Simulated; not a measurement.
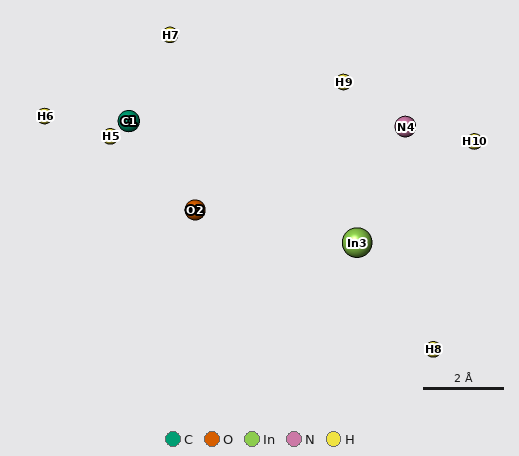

*The input geometry (ball-and-stick view, seen at a tilt; atoms are numbered from 1 in the order of the input). Sticks are drawn by distance; a stretched bond gets none, so the picture shows separate pieces.*

## Run report: CH6InNO, single-point calculation

CH6InNO, computed with RKS r2SCAN0/def2-SVPD.

Some settings of this run were made unusual or wrong on purpose. The geometry comes from this level: PBE0-D4/def2-TZVP.

**Input file**
```yaml
crystal:
  periodic: [false, false, false]
  atoms:
    - {symbol: C, position_ang: [-2.804578, -0.531030, 2.383726]}
    - {symbol: O, position_ang: [0.174986, -0.506277, 3.149786]}
    - {symbol: In, position_ang: [3.299969, 0.178918, 0.162140]}
    - {symbol: N, position_ang: [1.473348, 1.002638, -3.776862]}
    - {symbol: H, position_ang: [-3.371620, -2.335047, 0.870748]}
    - {symbol: H, position_ang: [-4.125899, -0.837895, 4.378086]}
    - {symbol: H, position_ang: [-3.533458, 1.533609, 1.352002]}
    - {symbol: H, position_ang: [6.851878, 0.260861, 1.269488]}
    - {symbol: H, position_ang: [-0.623403, 0.380177, -4.145341]}
    - {symbol: H, position_ang: [2.658778, 0.854047, -5.643752]}
basis:
  gaussian: {orbitals: def2-SVPD}
hamiltonian: {xc: {name: r2SCAN0}}
```

Command:
```bash
dft run in.yaml --threads 4 --pin off --events-out ev --progress --plain --max-ram 10444MiB
```

**The program's output**
```
Functional definition: r2SCAN0
  name "r2SCAN0"
  cite "Bursch, Neugebauer, Ehlert & Grimme, J. Chem. Phys. 156, 134105 (2022) doi:10.1063/5.0086040"
  cite "Furness, Kaplan, Ning, Perdew & Sun, J. Phys. Chem. Lett. 11, 8208 (2020) doi:10.1021/acs.jpclett.0c02405"
  cite "Furness, Kaplan, Ning, Perdew & Sun, J. Phys. Chem. Lett. 11, 9248 (2020) doi:10.1021/acs.jpclett.0c03077"
  parent r2scan
  parameter a = 0.25
  parameter k0 = 0.174
  parameter k1 = 0.065
  parameter a1 = 4.9479
  exchange = (1 - a)*r2scan_x(k0 = k0, k1 = k1, a1 = a1) + a*exact_x
  correlation = r2scan_c
1328 factors; their error is unknown
mean field evaluation 1: about -9751.4751 eV, gradient 1.1e2 eV
mean field evaluation 2: about -9104.1566 eV, gradient 1.8e2 eV
mean field evaluation 4: about -9615.6071 eV, gradient 1.4e2 eV
mean field evaluation 8: about -9796.7862 eV, gradient 1.9e1 eV
mean field evaluation 16: about -9799.1080 eV, gradient 9.0e-2 eV
mean field evaluation 32: about -9799.1082 eV, gradient 1.7e-5 eV
mean field evaluation 64: about -9799.1009 eV, gradient 2.4e-1 eV
mean field evaluation 96: about -9798.9706 eV, gradient 1.0e0 eV
mean field evaluation 128: about -9798.1729 eV, gradient 1.2e1 eV
mean field -9799.11158947 eV, -360.1107088365 hartree, gradient 3.1e-6 eV, S^2 0.000000; 18 other end points of the search recorded, 0 dependent functions left out
reference -9799.11161009 eV, -360.1107095944 hartree; 24, 24 occupied and 119, 119 virtual orbitals, 1328 factors
Total energy: -9799.11161009 eV, -360.1107095944 hartree
```

**Outcome**

```tsv
quantity	value
outcome	converged
total energy	−9799.1116 eV
SCF solution under orbital rotations	stable
hardware	4 threads of AMD EPYC, 15 GiB of memory available, shared host
wall time	10 s (CPU time 36 s)
peak memory	0.45 GiB
```

A setting was made wrong on purpose: apart. The program still converged; that alone doesn't make its numbers results for the intended system.
